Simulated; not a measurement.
# Single-point calculation of CHBFLi

CHBFLi, computed with RKS PBE-D4/def2-TZVPP.

The geometry is a minimum found at another level. The geometry comes from this level: PBE0-D4/def2-TZVP.

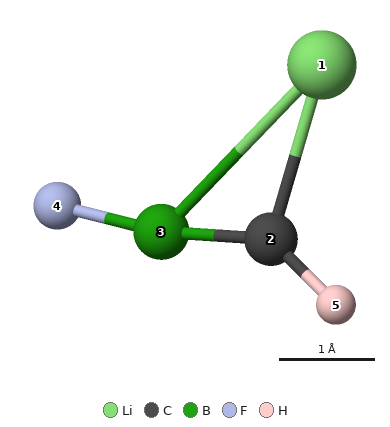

Fig. 1: The structure (ball-and-stick view, seen at a tilt; atoms are numbered from 1 in the order of the input). Sticks mark near contacts.

## Key numbers

| quantity | value |
| --- | --- |
| outcome | converged |
| total energy | −4646.9960 eV |
| mean-field energy | −4646.9289 eV |
| dispersion energy | −0.0671 eV |
| SCF solution under orbital rotations | stable |
| hardware | 2 threads of Arm Neoverse V1, 23 GiB of memory available, shared host |
| wall time | 1.1 s (CPU time 2 s) |
| peak memory | 0.12 GiB |

## The input
```yaml
crystal:
  periodic: [false, false, false]
  atoms:
    - {symbol: Li, position_ang: [-0.860175, 1.095143, 1.226854]}
    - {symbol: C, position_ang: [0.488817, 0.351553, 0.086350]}
    - {symbol: B, position_ang: [-0.141126, -0.683374, -0.493100]}
    - {symbol: F, position_ang: [-0.915955, -1.636823, -0.948805]}
    - {symbol: H, position_ang: [1.428438, 0.873511, 0.128691]}
basis:
  gaussian: {orbitals: def2-TZVPP}
hamiltonian: {xc: pbe, dispersion: d4}
```

Launched with:
```bash
dft run in.yaml --threads 2 --pin off --events-out ev --progress --plain --max-ram 4352MiB
```

## The program's output
```
Functional definition: PBE
  name "PBE"
  cite "Perdew, Burke & Ernzerhof, Phys. Rev. Lett. 77, 3865 (1996) doi:10.1103/PhysRevLett.77.3865"
  parent pbe
  parameter kappa = 0.804
  parameter beta = 0.06672455060314922
  exchange = pbe_x(kappa = kappa, mu = beta*pi^2/3)
  correlation = pbe_c(beta = beta)
709 factors; their error is unknown
mean field evaluation 1: about -4630.6971 eV, gradient 8.3e1 eV
mean field evaluation 2: about -4564.6312 eV, gradient 1.2e2 eV
mean field evaluation 4: about -4645.1897 eV, gradient 3.2e1 eV
mean field evaluation 8: about -4646.9320 eV, gradient 3.1e-1 eV
mean field evaluation 16: about -4646.9288 eV, gradient 1.4e-5 eV
mean field -4646.92882074 eV, -170.7714843606 hartree, gradient 1.4e-5 eV, S^2 0.000000; 0 other end points of the search recorded, 0 dependent functions left out
reference -4646.92887322 eV, -170.7714862892 hartree; 12, 12 occupied and 114, 114 virtual orbitals, 709 factors
Total energy: -4646.99600665 eV, -170.7739533973 hartree
```
